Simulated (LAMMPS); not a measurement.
System: SiC, space group P6_3mc (No. 186).

The given structure:
```cif
data_structure
_symmetry_space_group_name_H-M 'P 1'
_symmetry_Int_Tables_number 1
_cell_length_a 3.0950
_cell_length_b 3.0950
_cell_length_c 15.1700
_cell_angle_alpha 90.000
_cell_angle_beta 90.000
_cell_angle_gamma 120.000
_cell_volume 125.85
loop_
_atom_site_label
_atom_site_type_symbol
_atom_site_fract_x
_atom_site_fract_y
_atom_site_fract_z
_atom_site_occupancy
Si1 Si 0.66667 0.33333 0.45830 1
Si2 Si 0.33333 0.66667 0.95830 1
Si3 Si 0.66667 0.33333 0.79170 1
Si4 Si 0.33333 0.66667 0.29170 1
Si5 Si 0.00000 0.00000 0.62500 1
Si6 Si 0.00000 0.00000 0.12500 1
C1 C 0.66667 0.33333 0.33330 1
C2 C 0.33333 0.66667 0.83330 1
C3 C 0.66667 0.33333 0.66670 1
C4 C 0.33333 0.66667 0.16670 1
C5 C 0.00000 0.00000 0.50000 1
C6 C 0.00000 0.00000 0.00000 1
```

How it was computed, with LAMMPS 22 Jul 2025 update 4: interatomic potential or force field; energies at scaled volumes of the given cell, shape and fractions fixed unless a setting frees them, counted from the fit's minimum, third-order Birch-Murnaghan fit.

- method: Gao-Weber
- potentials: SiC.gw

Describe the result: the energy against volume. The volume takes the values 9.86, 10.07, 10.28, 10.49, 10.70, 10.91, 11.12 Å³/atom.

A third-order Birch–Murnaghan fit gives V0 = 10.36 Å³/atom, B0 = 234 GPa and B′ = 4.2. The energy is 19.41 meV/atom at volume 9.86 Å³/atom and 35.76 meV/atom at 11.12 Å³/atom; the lowest computed point is at volume 10.28 Å³/atom (0.49 meV/atom).

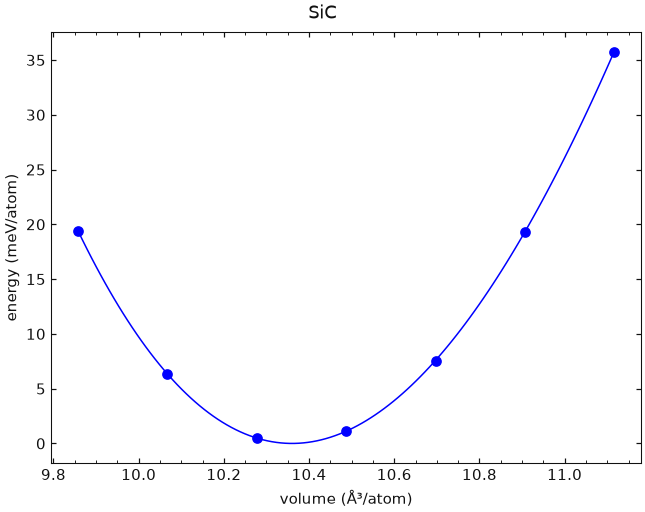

Caveats: shape and atomic fractions are frozen while scaling, which makes layered, chain and framework solids too stiff.

Timing: the LAMMPS run behind this took 0.09 s of wall time on one thread of Arm Neoverse V1. Launch command: `lmp -in in.lammps -log none -nocite`. The host was shared with other jobs, which can slow a run.
